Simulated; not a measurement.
Hf3N2: geometry relaxation (part 1 of 3)

The run: geometry relaxation of Hf3N2 (slab, 20 atoms in the cell). Method and program: DFT PBE, scalar-relativistic, plane waves, PAW, no spin polarisation.

The structure derives from a Materials Project entry. The input holds or restrains some coordinates. Forces given for the steps count only the free coordinates. It belongs to a series of runs on one base structure; here: clean surface, atoms relaxed.

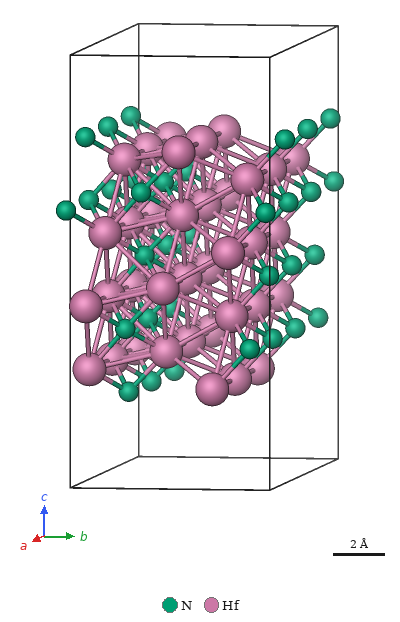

**Figure 1.** The input geometry (ball-and-stick view of the 3 × 1 repeat of the cell, with the vacuum cut short, seen slightly off an axis). An atom can appear more than once, as a periodic image.

## The input
```yaml
crystal:
  lattice:
    - [3.19885215, 0.0, 0.0]
    - [-1.59942608, 7.80962961, 0.0]
    - [0.0, 0.0, 28.3876855398]
  atoms:
    - { symbol: "N", position: [0.09495973, 0.18991945, 0.317038879] }
    - { symbol: Hf, position: [0.84721789, 0.69443578, 0.3332704391] }
    - { symbol: Hf, position: [0.52097189, 0.04194377, 0.3546454392] }
    - { symbol: Hf, position: [0.19472588, 0.38945176, 0.3760204393] }
    - { symbol: "N", position: [0.94698404, 0.89396809, 0.3922520094] }
    - { symbol: "N", position: [0.61593161, 0.23186323, 0.4139419195] }
    - { symbol: Hf, position: [0.36818977, 0.73637955, 0.4301734796] }
    - { symbol: Hf, position: [0.04194377, 0.08388754, 0.4515484797] }
    - { symbol: Hf, position: [0.71569777, 0.43139553, 0.4729234798] }
    - { symbol: "N", position: [0.46795593, 0.93591186, 0.4891550499] }
    - { symbol: "N", position: [0.1369035, 0.273807, 0.5108449501] }
    - { symbol: Hf, position: [0.88916166, 0.77832332, 0.5270765202] }
    - { symbol: Hf, position: [0.56291566, 0.12583131, 0.5484515203] }
    - { symbol: Hf, position: [0.23666965, 0.47333931, 0.5698265204] }
    - { symbol: "N", position: [0.98892781, 0.97785563, 0.5860580805] }
    - { symbol: "N", position: [0.65787538, 0.31575077, 0.6077479906] }
    - { symbol: Hf, position: [0.41013354, 0.82026709, 0.6239795607] }
    - { symbol: Hf, position: [0.08388754, 0.16777508, 0.6453545608] }
    - { symbol: Hf, position: [0.75764154, 0.51528308, 0.6667295609] }
    - { symbol: "N", position: [0.5098997, 0.0197994, 0.682961121] }
basis:
  ecutwfc: 420.0
  fft_grid_basis: typed
kpoints:
  mp_grid: { grid: [8, 4, 1] }
hamiltonian:
  xc: pbe
  pseudopotentials: { kind: paw }
scf:
  occupations: { method: gaussian, width: 0.05 }
output:
  forces: true
  eigenvalues: true
efield:
  axis: 3
  dipole_correction: true
  ramp_width: 0.04
relax:
  adjacent_minimum: "off"
  f_tol: 0.04
  max_steps: 40
  constraints: [{ sites: [0, 1, 2, 3, 4, 5, 6, 7, 8, 9] }]
```

Launch command:
```bash
dft run input.yaml --threads 2 --pin off --max-ram 4423MiB --backend cpu --events-out ev --progress --plain --runs-dir out
```

## The program's output
```
Warning: crystal.symmetry: narrowed to the stabiliser of the k-point mesh — unitary ops 2 → 1; excluded 1 operation that carries a point of the 8×4×1 mesh (shift [0, 0, 0]) off the mesh (the run samples exactly the mesh kpoints.mp_grid names, as under crystal.symmetry.detect: false, and its converged state has the mesh's symmetry, not the crystal's; ε∞, the Born charges and the force constants of a linear response (`dielectric:` by the response, `phonons.method: dfpt`) are averaged over those of the crystal's operations that the state keeps within a tolerance, where `mesh_tensors`, `unaveraged_element` or `gamma_mean_max_change_ev_ang2` stands beside them; a row that `dielectric.field_direction` solves alone is averaged likewise, with nothing beside; a Γ-centred mesh of equal divisions is mapped onto itself by every operation and keeps the whole group, as does a half-shifted one under kpoints.further_shifts: images)
Engine: dft, x86_64-unknown-linux-gnu
Pseudopotentials: kind: paw
Pseudopotential: N, paw, valence charge 5, recommended cutoff 420 eV (normal), N.paw
Pseudopotential: Hf, paw, valence charge 26, recommended cutoff 420 eV (normal), Hf.paw
Functional definition: PBE
  parameter kappa = 0.804
  parameter beta = 0.06672455060314922
  exchange = pbe_x(kappa = kappa, mu = beta*pi^2/3)
  correlation = pbe_c(beta = beta)
Crystal: 20 atoms, lattice volume = 709.177 Å³
Basis set: ecut = 420 eV, 13941 PW (Γ), exchange–correlation on 48×108×384 points (8 copies of the dense FFT grid, shifted against one another)
Bands: 212, of which v1, the nominal top of the filled ones, is band 176 counted from 1 (175 counted from 0)
Symmetry: 1 space group operations
k-points: 18 of 32 (time reversal used)
Non-local potential: N, projectors of the file, l = 0: 2, l = 1: 2, l = 2: 1
Non-local potential: Hf, projectors of the file, l = 0: 3, l = 1: 2, l = 2: 2, l = 3: 3
PAW form: soft (Blöchl's): semilocal exchange-correlation on the pseudo side does not see the compensation charge
PAW one-centre angular grid: N, 110 points (default); XC on 64 Gauss nodes
PAW one-centre angular grid: Hf, 590 points (default); XC on 64 Gauss nodes
Initial density: superposition of atomic densities (neutral atoms: chi_scale 0, normalization atom), corrected by the library's trained network
Initial wavefunctions: pseudopotential atomic-orbital guess
Functional: x = pbe(κ = 0.804, μ = 0.2195149727645171), c = pbe(β = 0.06672455060314922)
SCF iter   1: F=—  HF=-191746.400773 eV  |F-HF|=—  |Δ(HF+E_count)|=         —  Δρ=7.01e-3  dr2=4.06e0  ethr=1.77e-3  p=0.000 e·Å  D=2.18e-9 V/Å  ΔV_dip=-0.00 eV  dr2_dipole=6.94e-6  V_vac-E_F(+/−)=5.12/5.12 eV  ⟨swp⟩=6.0  Hψ=13404  notcnv=0  defer=305
efield: sawtooth ramp at fractional position 0.9800 (placed from the atoms, in the widest stretch of the axis that holds none; the zero of the levels goes with the place), width 0.0400; the density the first Hamiltonian is built on has a dipole p = 0.000 e·Å; the dipole correction subtracts the counter field D = 2.18e-9 V/Å, which shifts the + side's vacuum level by -0.00 eV against the − side's; the planar-averaged density in the ramp window peaks in size at 3.5e-7 e/Å³
preconditioner: auto → LDOS  [metal: Δε(μ)=0.007 eV  Ē_g=17.316 eV  σ=0.050 eV  W_gap=0.08  n_scr=182 (ndim 8)  ℏωp=25.3 eV  f_vac=0.561  D(μ)=10.63/eV (n_scr^D=46)  β→1.0]
SCF iter   2: F=—  HF=-191746.242643 eV  |F-HF|=—  |Δ(HF+E_count)|=   1.58e-1  Δρ=5.49e-3  dr2=8.15e-1  ethr=1.15e-3  p=-0.000 e·Å  D=-1.81e-5 V/Å  ΔV_dip=0.00 eV  dr2_dipole=7.33e-6  V_vac-E_F(+/−)=4.27/4.27 eV  ⟨swp⟩=2.0  Hψ=4669  notcnv=0  defer=514
SCF iter   3: F=—  HF=-191746.184329 eV  |F-HF|=—  |Δ(HF+E_count)|=   5.83e-2  Δρ=1.56e-3  dr2=1.01e-1  ethr=2.32e-4  p=-0.000 e·Å  D=-1.94e-5 V/Å  ΔV_dip=0.00 eV  dr2_dipole=1.58e-6  V_vac-E_F(+/−)=4.47/4.47 eV  ⟨swp⟩=2.7  Hψ=6282  notcnv=0  defer=514
SCF iter   4: F=—  HF=-191746.176199 eV  |F-HF|=—  |Δ(HF+E_count)|=   8.13e-3  Δρ=4.29e-4  dr2=4.79e-3  ethr=2.86e-5  p=0.000 e·Å  D=1.09e-5 V/Å  ΔV_dip=-0.00 eV  dr2_dipole=1.73e-6  V_vac-E_F(+/−)=4.39/4.39 eV  ⟨swp⟩=2.0  Hψ=4383  notcnv=0  defer=514
SCF iter   5: F=—  HF=-191746.176885 eV  |F-HF|=—  |Δ(HF+E_count)|=   6.86e-4  Δρ=2.60e-4  dr2=1.10e-3  ethr=1.36e-6  p=-0.000 e·Å  D=-2.98e-6 V/Å  ΔV_dip=0.00 eV  dr2_dipole=4.22e-8  V_vac-E_F(+/−)=4.36/4.36 eV  ⟨swp⟩=2.8  Hψ=6620  notcnv=0  defer=514
SCF iter   6: F=—  HF=-191746.176759 eV  |F-HF|=—  |Δ(HF+E_count)|=   1.27e-4  Δρ=7.06e-5  dr2=8.84e-5  ethr=3.12e-7  p=0.000 e·Å  D=1.47e-8 V/Å  ΔV_dip=-0.00 eV  dr2_dipole=2.38e-8  V_vac-E_F(+/−)=4.35/4.35 eV  ⟨swp⟩=2.0  Hψ=6140  notcnv=0  defer=514
SCF iter   7: F=-191746.176782 eV  HF=-191746.176780 eV  |F-HF|=1.40e-6  |Δ(HF+E_count)|=   2.12e-5  Δρ=2.91e-5  dr2=7.33e-6  ethr=1.14e-8  p=0.000 e·Å  D=4.87e-7 V/Å  ΔV_dip=-0.00 eV  dr2_dipole=2.23e-9  V_vac-E_F(+/−)=4.35/4.35 eV  ⟨swp⟩=16.4  Hψ=23444  notcnv=0
SCF 1 converged in 7 iterations: F = -191746.176782 eV  dr2 = 7.33e-6
  greatest PAW one-centre occupation: 0.998 electrons in one spin orbital (limit 2), on the Hf atom at site 2 (counted from 0), in its partial waves of l = 0
relax step   1: F+E_penalty+E_count = -191746.17678151 eV  Δ(F+E_penalty+E_count) = +0.000e0 eV  max|allowed force component| = 3.629e0 eV/Å  Δτ_max = 0.0000 Å  (7 SCF iters, dr2 threshold 4.00e-5 eV, accepted)
Initial density: handed on by an earlier stage of this run
Initial wavefunctions: those handed on with the density
iter 1 solved again at ethr=5.28e-4 eV; its pass at ethr=3.10e-3 eV (dr2=1.86e0 eV) is discarded
SCF iter   1: F=—  HF=-191747.331902 eV  |F-HF|=—  |Δ(HF+E_count)|=         —  Δρ=1.22e-2  dr2=1.89e0  ethr=5.28e-4  p=0.000 e·Å  D=5.00e-7 V/Å  ΔV_dip=-0.00 eV  dr2_dipole=1.83e-1  V_vac-E_F(+/−)=4.37/4.37 eV  ⟨swp⟩=1.2  Hψ=14591  notcnv=0  defer=503
efield: sawtooth ramp at fractional position 0.9800 (handed on by an earlier solve), width 0.0400; the density the first Hamiltonian is built on has a dipole p = 0.000 e·Å; the dipole correction subtracts the counter field D = 5.00e-7 V/Å, which shifts the + side's vacuum level by -0.00 eV against the − side's; the planar-averaged density in the ramp window peaks in size at 9.2e-8 e/Å³
preconditioner: auto → LDOS  [metal: Δε(μ)=0.016 eV  Ē_g=17.324 eV  σ=0.050 eV  W_gap=0.18  n_scr=182 (ndim 8)  ℏωp=25.3 eV  f_vac=0.563  D(μ)=10.48/eV (n_scr^D=46)  β→1.0]
SCF iter   2: F=—  HF=-191747.120834 eV  |F-HF|=—  |Δ(HF+E_count)|=   2.11e-1  Δρ=8.17e-3  dr2=7.96e-1  ethr=5.28e-4  p=0.053 e·Å  D=1.36e-2 V/Å  ΔV_dip=-0.39 eV  dr2_dipole=8.51e-2  V_vac-E_F(+/−)=3.95/4.34 eV  ⟨swp⟩=3.3  Hψ=8574  notcnv=0  defer=503
SCF iter   3: F=—  HF=-191747.014451 eV  |F-HF|=—  |Δ(HF+E_count)|=   1.06e-1  Δρ=1.62e-3  dr2=7.90e-2  ethr=2.26e-4  p=0.033 e·Å  D=8.47e-3 V/Å  ΔV_dip=-0.24 eV  dr2_dipole=1.20e-2  V_vac-E_F(+/−)=4.10/4.34 eV  ⟨swp⟩=3.0  Hψ=8582  notcnv=0  defer=506
SCF iter   4: F=—  HF=-191747.012855 eV  |F-HF|=—  |Δ(HF+E_count)|=   1.60e-3  Δρ=8.26e-4  dr2=1.43e-2  ethr=2.24e-5  p=0.038 e·Å  D=9.75e-3 V/Å  ΔV_dip=-0.28 eV  dr2_dipole=6.33e-4  V_vac-E_F(+/−)=4.05/4.33 eV  ⟨swp⟩=2.1  Hψ=6254  notcnv=0  defer=506
SCF iter   5: F=—  HF=-191747.010407 eV  |F-HF|=—  |Δ(HF+E_count)|=   2.45e-3  Δρ=3.77e-4  dr2=4.68e-3  ethr=4.05e-6  p=0.040 e·Å  D=1.01e-2 V/Å  ΔV_dip=-0.29 eV  dr2_dipole=9.29e-4  V_vac-E_F(+/−)=4.04/4.33 eV  ⟨swp⟩=2.1  Hψ=6986  notcnv=0  defer=506
SCF iter   6: F=—  HF=-191747.010364 eV  |F-HF|=—  |Δ(HF+E_count)|=   4.34e-5  Δρ=1.79e-4  dr2=3.35e-4  ethr=1.33e-6  p=0.040 e·Å  D=1.03e-2 V/Å  ΔV_dip=-0.29 eV  dr2_dipole=6.60e-7  V_vac-E_F(+/−)=4.03/4.33 eV  ⟨swp⟩=2.0  Hψ=5510  notcnv=0  defer=506
SCF iter   7: F=—  HF=-191747.010449 eV  |F-HF|=—  |Δ(HF+E_count)|=   8.52e-5  Δρ=9.42e-5  dr2=1.69e-4  ethr=9.53e-8  p=0.041 e·Å  D=1.04e-2 V/Å  ΔV_dip=-0.30 eV  dr2_dipole=5.23e-6  V_vac-E_F(+/−)=4.03/4.33 eV  ⟨swp⟩=3.0  Hψ=6440  notcnv=0  defer=506
SCF iter   8: F=-191747.010447 eV  HF=-191747.010460 eV  |F-HF|=1.24e-5  |Δ(HF+E_count)|=   1.07e-5  Δρ=5.30e-5  dr2=3.35e-5  ethr=2.84e-8  p=0.041 e·Å  D=1.04e-2 V/Å  ΔV_dip=-0.30 eV  dr2_dipole=1.10e-6  V_vac-E_F(+/−)=4.03/4.33 eV  ⟨swp⟩=14.3  Hψ=22203  notcnv=0
SCF 2 converged in 8 iterations: F = -191747.010447 eV  dr2 = 3.35e-5
[... from here on the iterations of each SCF are left out, up to the last one ...]
relax step   2: F+E_penalty+E_count = -191747.01044741 eV  Δ(F+E_penalty+E_count) = -8.337e-1 eV  max|allowed force component| = 1.131e0 eV/Å  Δτ_max = 0.1963 Å  (8 SCF iters, dr2 threshold 1.00e-4 eV, accepted)
efield: sawtooth ramp at fractional position 0.9800 (handed on by an earlier solve), width 0.0400; the density the first Hamiltonian is built on has a dipole p = 0.041 e·Å; the dipole correction subtracts the counter field D = 1.04e-2 V/Å, which shifts the + side's vacuum level by -0.30 eV against the − side's; the planar-averaged density in the ramp window peaks in size at 1.3e-7 e/Å³
preconditioner: auto → LDOS  [metal: Δε(μ)=0.031 eV  Ē_g=17.288 eV  σ=0.050 eV  W_gap=0.33  n_scr=182 (ndim 8)  ℏωp=25.3 eV  f_vac=0.562  D(μ)=8.49/eV (n_scr^D=34)  β→1.0]
SCF 3 converged in 9 iterations: F = -191747.028820 eV  dr2 = 2.92e-5
relax step   3: F+E_penalty+E_count = -191747.02881992 eV  Δ(F+E_penalty+E_count) = -1.837e-2 eV  max|allowed force component| = 8.046e-1 eV/Å  Δτ_max = 0.1944 Å  (9 SCF iters, dr2 threshold 7.99e-5 eV, accepted)
efield: sawtooth ramp at fractional position 0.9800 (handed on by an earlier solve), width 0.0400; the density the first Hamiltonian is built on has a dipole p = 0.071 e·Å; the dipole correction subtracts the counter field D = 1.81e-2 V/Å, which shifts the + side's vacuum level by -0.51 eV against the − side's; the planar-averaged density in the ramp window peaks in size at 1.3e-7 e/Å³
preconditioner: auto → LDOS  [metal: Δε(μ)=0.033 eV  Ē_g=17.316 eV  σ=0.050 eV  W_gap=0.35  n_scr=182 (ndim 8)  ℏωp=25.3 eV  f_vac=0.565  D(μ)=9.93/eV (n_scr^D=40)  β→1.0]
SCF 4 converged in 8 iterations: F = -191747.038842 eV  dr2 = 1.73e-5
relax step   4: F+E_penalty+E_count = -191747.03884166 eV  Δ(F+E_penalty+E_count) = -1.002e-2 eV  max|allowed force component| = 5.979e-1 eV/Å  Δτ_max = 0.1955 Å  (8 SCF iters, dr2 threshold 6.28e-5 eV, accepted)
efield: sawtooth ramp at fractional position 0.9800 (handed on by an earlier solve), width 0.0400; the density the first Hamiltonian is built on has a dipole p = 0.046 e·Å; the dipole correction subtracts the counter field D = 1.17e-2 V/Å, which shifts the + side's vacuum level by -0.33 eV against the − side's; the planar-averaged density in the ramp window peaks in size at 1.8e-7 e/Å³
preconditioner: auto → LDOS  [metal: Δε(μ)=0.031 eV  Ē_g=17.276 eV  σ=0.050 eV  W_gap=0.33  n_scr=182 (ndim 8)  ℏωp=25.3 eV  f_vac=0.562  D(μ)=11.93/eV (n_scr^D=54)  β→1.0]
SCF 5 converged in 7 iterations: F = -191747.135554 eV  dr2 = 6.84e-5
relax step   5: F+E_penalty+E_count = -191747.13555356 eV  Δ(F+E_penalty+E_count) = -9.671e-2 eV  max|allowed force component| = 1.301e-1 eV/Å  Δτ_max = 0.1440 Å  (7 SCF iters, dr2 threshold 1.00e-4 eV, accepted)
efield: sawtooth ramp at fractional position 0.9800 (handed on by an earlier solve), width 0.0400; the density the first Hamiltonian is built on has a dipole p = 0.053 e·Å; the dipole correction subtracts the counter field D = 1.35e-2 V/Å, which shifts the + side's vacuum level by -0.38 eV against the − side's; the planar-averaged density in the ramp window peaks in size at 1.5e-7 e/Å³
preconditioner: auto → LDOS  [metal: Δε(μ)=0.038 eV  Ē_g=17.296 eV  σ=0.050 eV  W_gap=0.38  n_scr=182 (ndim 8)  ℏωp=25.3 eV  f_vac=0.563  D(μ)=10.93/eV (n_scr^D=50)  β→1.0]
SCF 6 converged in 11 iterations: F = -191747.140113 eV  dr2 = 6.90e-8
relax step   6: F+E_penalty+E_count = -191747.14011295 eV  Δ(F+E_penalty+E_count) = -4.559e-3 eV  max|allowed force component| = 8.376e-2 eV/Å  Δτ_max = 0.0406 Å  (11 SCF iters, accepted)
SCF iter   1: F=—  HF=-191747.140825 eV  |F-HF|=—  |Δ(HF+E_count)|=         —  Δρ=3.82e-4  dr2=5.44e-3  ethr=1.07e-5  p=0.053 e·Å  D=1.35e-2 V/Å  ΔV_dip=-0.38 eV  dr2_dipole=1.97e-3  V_vac-E_F(+/−)=3.96/4.34 eV  ⟨swp⟩=2.0  Hψ=6916  notcnv=0  defer=498
efield: sawtooth ramp at fractional position 0.9800 (handed on by an earlier solve), width 0.0400; the density the first Hamiltonian is built on has a dipole p = 0.053 e·Å; the dipole correction subtracts the counter field D = 1.35e-2 V/Å, which shifts the + side's vacuum level by -0.38 eV against the − side's; the planar-averaged density in the ramp window peaks in size at 1.2e-7 e/Å³
preconditioner: auto → LDOS  [metal: Δε(μ)=0.031 eV  Ē_g=17.292 eV  σ=0.050 eV  W_gap=0.32  n_scr=182 (ndim 8)  ℏωp=25.3 eV  f_vac=0.563  D(μ)=10.92/eV (n_scr^D=50)  β→1.0]
SCF iter   2: F=—  HF=-191747.140493 eV  |F-HF|=—  |Δ(HF+E_count)|=   3.33e-4  Δρ=2.24e-4  dr2=6.26e-4  ethr=1.55e-6  p=0.052 e·Å  D=1.33e-2 V/Å  ΔV_dip=-0.38 eV  dr2_dipole=4.31e-7  V_vac-E_F(+/−)=3.96/4.33 eV  ⟨swp⟩=2.0  Hψ=6598  notcnv=0  defer=499
SCF iter   3: F=—  HF=-191747.140409 eV  |F-HF|=—  |Δ(HF+E_count)|=   8.37e-5  Δρ=9.65e-5  dr2=1.87e-4  ethr=1.78e-7  p=0.052 e·Å  D=1.33e-2 V/Å  ΔV_dip=-0.38 eV  dr2_dipole=8.23e-6  V_vac-E_F(+/−)=3.96/4.33 eV  ⟨swp⟩=2.7  Hψ=7004  notcnv=0  defer=499
SCF iter   4: F=—  HF=-191747.140380 eV  |F-HF|=—  |Δ(HF+E_count)|=   2.89e-5  Δρ=3.12e-5  dr2=2.55e-5  ethr=5.32e-8  p=0.052 e·Å  D=1.33e-2 V/Å  ΔV_dip=-0.38 eV  dr2_dipole=4.00e-6  V_vac-E_F(+/−)=3.96/4.33 eV  ⟨swp⟩=2.4  Hψ=6381  notcnv=0  defer=499
SCF iter   5: F=—  HF=-191747.141144 eV  |F-HF|=—  |Δ(HF+E_count)|=   7.64e-4  Δρ=2.21e-5  dr2=9.75e-6  ethr=7.26e-9  p=0.052 e·Å  D=1.33e-2 V/Å  ΔV_dip=-0.38 eV  dr2_dipole=6.16e-9  V_vac-E_F(+/−)=3.96/4.33 eV  ⟨swp⟩=2.5  Hψ=6390  notcnv=0  defer=499
SCF iter   6: F=—  HF=-191747.141145 eV  |F-HF|=—  |Δ(HF+E_count)|=   5.37e-7  Δρ=1.32e-5  dr2=3.36e-6  ethr=2.77e-9  p=0.052 e·Å  D=1.33e-2 V/Å  ΔV_dip=-0.38 eV  dr2_dipole=2.31e-8  V_vac-E_F(+/−)=3.96/4.33 eV  ⟨swp⟩=2.0  Hψ=5267  notcnv=0  defer=499
SCF iter   7: F=—  HF=-191747.141146 eV  |F-HF|=—  |Δ(HF+E_count)|=   8.59e-7  Δρ=5.83e-6  dr2=5.19e-7  ethr=9.54e-10  p=0.052 e·Å  D=1.33e-2 V/Å  ΔV_dip=-0.38 eV  dr2_dipole=1.05e-8  V_vac-E_F(+/−)=3.96/4.33 eV  ⟨swp⟩=2.1  Hψ=5434  notcnv=0  defer=499
SCF iter   8: F=—  HF=-191747.141146 eV  |F-HF|=—  |Δ(HF+E_count)|=   2.93e-7  Δρ=3.09e-6  dr2=1.29e-7  ethr=1.47e-10  p=0.052 e·Å  D=1.33e-2 V/Å  ΔV_dip=-0.38 eV  dr2_dipole=1.65e-13  V_vac-E_F(+/−)=3.96/4.33 eV  ⟨swp⟩=2.1  Hψ=5684  notcnv=0  defer=499
SCF iter   9: F=-191747.141146 eV  HF=-191747.141146 eV  |F-HF|=3.45e-8  |Δ(HF+E_count)|=   1.08e-7  Δρ=1.39e-6  dr2=2.51e-8  ethr=2.84e-11  p=0.052 e·Å  D=1.33e-2 V/Å  ΔV_dip=-0.38 eV  dr2_dipole=1.43e-9  V_vac-E_F(+/−)=3.96/4.33 eV  ⟨swp⟩=12.6  Hψ=19368  notcnv=0
SCF 7 converged in 9 iterations: F = -191747.141146 eV  dr2 = 2.51e-8
relax step   7: F+E_penalty+E_count = -191747.14114607 eV  Δ(F+E_penalty+E_count) = -1.033e-3 eV  max|allowed force component| = 1.707e-2 eV/Å  Δτ_max = 0.0079 Å  (9 SCF iters, accepted)
```

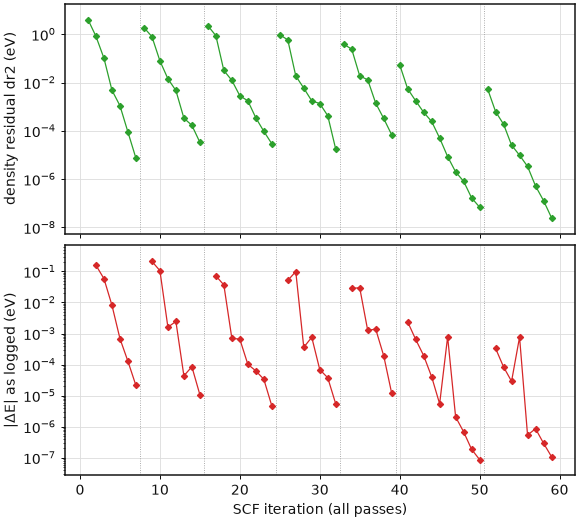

**Figure 2.** Convergence of the self-consistent field: density residual dr2 and size of the energy change against the SCF iteration. The dotted lines part the SCF passes of the relaxation: geometry steps, rejected trials and re-solves on a re-selected basis. The 7 passes take 7 to 11 iterations each, 59 in all.

Timing: the PBE relaxation behind this (20 atoms in its input) took 12 min on 2 threads of Intel Xeon 6975P-C (Granite Rapids), with a peak memory of 2.9 GiB. The host was shared, so the time is rough. The program was a development build.
